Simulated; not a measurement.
# How the atoms sit in HfPt₃

HfPt₃, hexagonal, space group P6₃/mmc (No. 194); a = 5.667 Å and c = 9.256 Å. Cell and atoms were relaxed with r²SCAN.

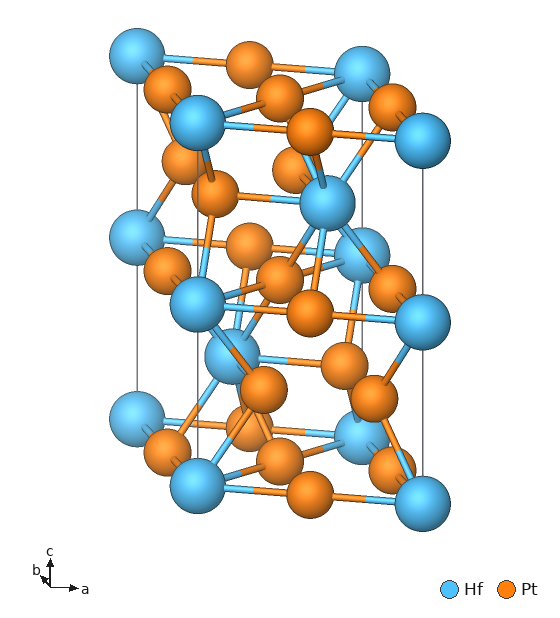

Of the 4 Hf atoms in the cell, 2 have twelve Pt neighbours, 2.83–2.85 Å away, at the corners of a cuboctahedron. The other 2 have twelve Pt neighbours, 2.83 Å away, at the corners of a regular anticuboctahedron. Of the 12 Pt atoms in the cell, 6 have four Hf neighbours, 2.83 Å away, in a flat square. The other 6 have four Hf neighbours, 2.83–2.85 Å away.

With 4 formula units in a cell of 257.4 Å³ the density is 19.71 g/cm³. The structure is taken as given: this run doesn't tell whether it is the form that the compound takes at room conditions.

Cost of the run (cell relaxation, r2SCAN, HfPt3, 16 atoms, k-mesh 8×8×4, cutoff 500 eV): 2.7 min of wall time on 4 threads of Arm Neoverse V2, shared host.
